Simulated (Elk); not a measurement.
**MgTl: single-point calculation**

MgTl (Pm-3m, 2 atoms in the cell), computed with DFT, PBEsol, all-electron APW+lo, Dirac cores, scalar-relativistic bands; ground state, no spin polarisation (Elk 11.2.3 (patched build)).

The structure derives from an entry of the Crystallography Open Database.

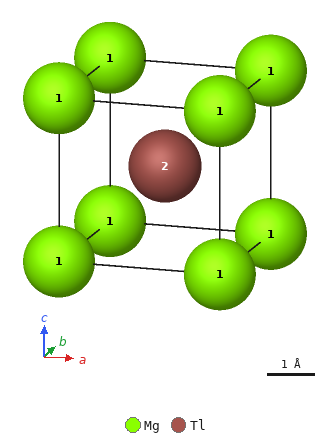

The input geometry (spheres-only view of the cell of the calculation, seen slightly off an axis; atoms are numbered from 1 in the order of the input).

## Input file (elk.in)
```
tasks
  0

xctype
  22

rgkmax
  7.5

gmaxvr
  14.0

lmaxapw
  9

lmaxo
  7

lmaxi
  2

nrmtscf
  1.5

lradstp
  4

nempty
  5

epspot
  1e-06

epsengy
  0.0001

maxscl
  150

swidth
  0.001

sppath
  './'

avec
  6.85592638014 0.00000000000 0.00000000000
  0.00000000000 6.85592638014 0.00000000000
  0.00000000000 0.00000000000 6.85592638014

atoms
  2
  'Mg.in'
  1
  0.000000000000 0.000000000000 0.000000000000   0.000 0.000 0.000
  'Tl.in'
  1
  0.500000000000 0.500000000000 0.500000000000   0.000 0.000 0.000

ngridk
  8 8 8
```

Machine: 1 thread of Intel Xeon (Granite Rapids), 64 GiB of memory available, shared host.

Run as:
```bash
OMP_NUM_THREADS=1 elk
```

## Standard output
```
┌─────────────────────────────────┐
│ Elk code version 11.2.3 started │
└─────────────────────────────────┘

Info(readinput): the functional depends on the density's gradient
 twice the muffin-tin radial points are taken where nrmtscf is not given

┌──────────────────┐
│ Current task : 0 │
└──────────────────┘

┌──────────────────┐
│ Elk code stopped │
└──────────────────┘
```

## INFO.OUT (set-up, first and last loops)
```
┌─────────────────────────┐
│ Elk code version 11.2.3 │
└─────────────────────────┘

All units are atomic (Hartree, Bohr, etc.)

┌─────────────────────────────────────────────────┐
│ Ground-state run starting from atomic densities │
└─────────────────────────────────────────────────┘

Lattice vectors :
   6.855926380       0.000000000       0.000000000
   0.000000000       6.855926380       0.000000000
   0.000000000       0.000000000       6.855926380

Reciprocal lattice vectors :
  0.9164604400       0.000000000       0.000000000
   0.000000000      0.9164604400       0.000000000
   0.000000000       0.000000000      0.9164604400

Unit cell volume      :    322.2540887
Brillouin zone volume :   0.7697348836

Muffin-tin inner radius fraction :   0.1000000000E-01

Nuclei treated as point charges

Species : 1 (Mg)
 parameters loaded from : Mg.in
 name : magnesium
 nuclear charge    :   -12.00000000
 electronic charge :    12.00000000
 atomic mass :    44305.30466
 muffin-tin radius :    2.200000000
 number of radial points in muffin-tin :    597
 inner part over the whole radius :   0.9104848433E-02
 number on inner part of muffin-tin    :    417
 approximate nuclear radius :   0.5710277704E-04
 number of mesh points to nuclear radius :    193
 atomic positions (lattice), magnetic fields (Cartesian) :
  1 :   0.00000000  0.00000000  0.00000000    0.00000000  0.00000000  0.00000000

Species : 2 (Tl)
 parameters loaded from : Tl.in
 name : thallium
 nuclear charge    :   -81.00000000
 electronic charge :    81.00000000
 atomic mass :    372567.9643
 muffin-tin radius :    2.800000000
 number of radial points in muffin-tin :   1049
 inner part over the whole radius :   0.9388339057E-02
 number on inner part of muffin-tin    :    757
 approximate nuclear radius :   0.1043008296E-03
 number of mesh points to nuclear radius :    411
 atomic positions (lattice), magnetic fields (Cartesian) :
  1 :   0.50000000  0.50000000  0.50000000    0.00000000  0.00000000  0.00000000

Total number of atoms per unit cell :    2
Total muffin-tin volume :    136.5545607
 ratio of muffin-tin to unit cell volume :   0.4237481089

Spin treatment :
 spin-unpolarised

Number of Bravais lattice symmetries :   48
Number of crystal symmetries         :   48
Crystal has inversion symmetry
Real symmetric eigensolver will be used

k-point grid :      8     8     8
k-point offset :    0.000000000       0.000000000       0.000000000
k-point set is reduced with full crystal symmetry group
Total number of k-points :       35

Muffin-tin radius times maximum |G+k| :    7.500000000
 using average radius
Maximum |G+k| for APW functions       :    3.000000000
Maximum (1/2)|G+k|²                   :    4.500000000
Maximum |G| for potential and density :    14.00000000
Constant for pseudocharge density :   10
 order of it for each species :   17  17
 order of it for pair densities of each species (exact exchange by exxq0 0: 18) :    8  14
Radial integration step length :    4

G-vector grid sizes :     32    32    32
Number of G-vectors :    14939

Maximum angular momentum used for
 APW functions            :    9
 outer part of muffin-tin :    7
 inner part of muffin-tin :    2

Total nuclear charge    :   -93.00000000
Total core charge       :    64.00000000
Total valence charge    :    29.00000000
Total excess charge     :    0.000000000
Total electronic charge :    93.00000000

Effective Wigner radius, rₛ :   0.9387334487

Number of empty states         :     10
Total number of valence states :     25
Total number of core states    :     64

Third-order local-orbitals added for an l without core states : T
Total number of local-orbitals :     38

Exchange-correlation functional :     22     0     0
 PBEsol, Phys. Rev. Lett. 100, 136406 (2008)
 gradient requirement :    1
 generalised gradient approximation (GGA)

Smearing type :    3
 Fermi-Dirac
Smearing width :   0.1000000000E-02
Effective electronic temperature (K) :    315.7750248

Mixing type :    3
 Broyden mixing, J. Phys. A: Math. Gen. 17, L317 (1984)

Kohn-Sham potential initialised from atomic data

┌──────────────────────────────┐
│ Self-consistent loop started │
└──────────────────────────────┘

┌─────────────────┐
│ Loop number : 1 │
└─────────────────┘

Energies :
 Fermi                       :     0.10724701094151
 sum of occupied eigenvalues :     -12634.110373849
 electron kinetic            :      23702.269195432
 core electron kinetic       :      23408.856909964
 Coulomb                     :     -43793.220974983
 Coulomb potential           :     -35822.624059387
 nuclear-nuclear             :     -1501.1131964599
 electron-nuclear            :     -48785.025036456
 Hartree                     :      6492.9172579321
 Madelung                    :     -25881.908945290
 xc potential                :     -513.75550989374
 exchange                    :     -386.17071744562
 correlation                 :     -6.1044173888447
 electron entropic           :    -0.17076547436058E-03
 total energy                :     -20483.227085152

Charges :
 core                        :    64.00000000
 valence                     :    29.00000000
 interstitial                :    2.879904983
 muffin-tins (core leakage)
  species : 1 (Mg)
   atom 1                    :    10.41931575     ( -0.3406489086E-06)
  species : 2 (Tl)
   atom 1                    :    79.70077927     (  0.3788363938E-04)
 total in muffin-tins        :    90.12009502
 total calculated charge     :    92.99977173
 total charge                :    93.00000000
 error                       :   0.2282670412E-03

[... loops left out ...]

┌──────────────────┐
│ Loop number : 15 │
└──────────────────┘

Energies :
 Fermi                       :     0.19771365981071
 sum of occupied eigenvalues :     -12629.735870651
 electron kinetic            :      23706.352163289
 core electron kinetic       :      23410.048276928
 Coulomb                     :     -43796.884647818
 Coulomb potential           :     -35819.300380107
 nuclear-nuclear             :     -1501.1131964599
 electron-nuclear            :     -48795.589956795
 Hartree                     :      6499.8185054367
 Madelung                    :     -25887.234457764
 xc potential                :     -516.78765383243
 exchange                    :     -386.34656343592
 correlation                 :     -6.1069588652500
 electron entropic           :    -0.18138001628316E-03
 total energy                :     -20482.986188210

Charges :
 core                        :    64.00000000
 valence                     :    29.00000000
 interstitial                :    2.831205984
 muffin-tins (core leakage)
  species : 1 (Mg)
   atom 1                    :    10.42531119     ( -0.3406489082E-06)
  species : 2 (Tl)
   atom 1                    :    79.74348283     (  0.3569437531E-04)
 total in muffin-tins        :    90.16879402
 total calculated charge     :    92.99984082
 total charge                :    93.00000000
 error                       :   0.1591819437E-03

┌──────────────────────────────┐
│ Self-consistent loop stopped │
└──────────────────────────────┘

Wrote STATE.OUT
```

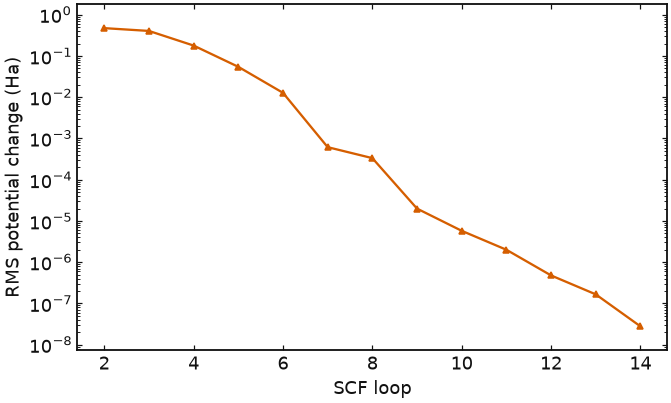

Convergence of the self-consistent field: RMS potential change against the SCF loop. The residual falls at every step.

## Results in brief

| quantity | value |
| --- | --- |
| outcome | converged |
| space group (tolerance 0.01 Å) | Pm-3m (221) |
| total energy | −20482.986188 hartree |
| Fermi energy | 0.197714 hartree |
| wall time | 7.7 s |
| peak memory | 0.07 GiB |

## Notes

Spin–orbit coupling is left out, which matters for Tl.
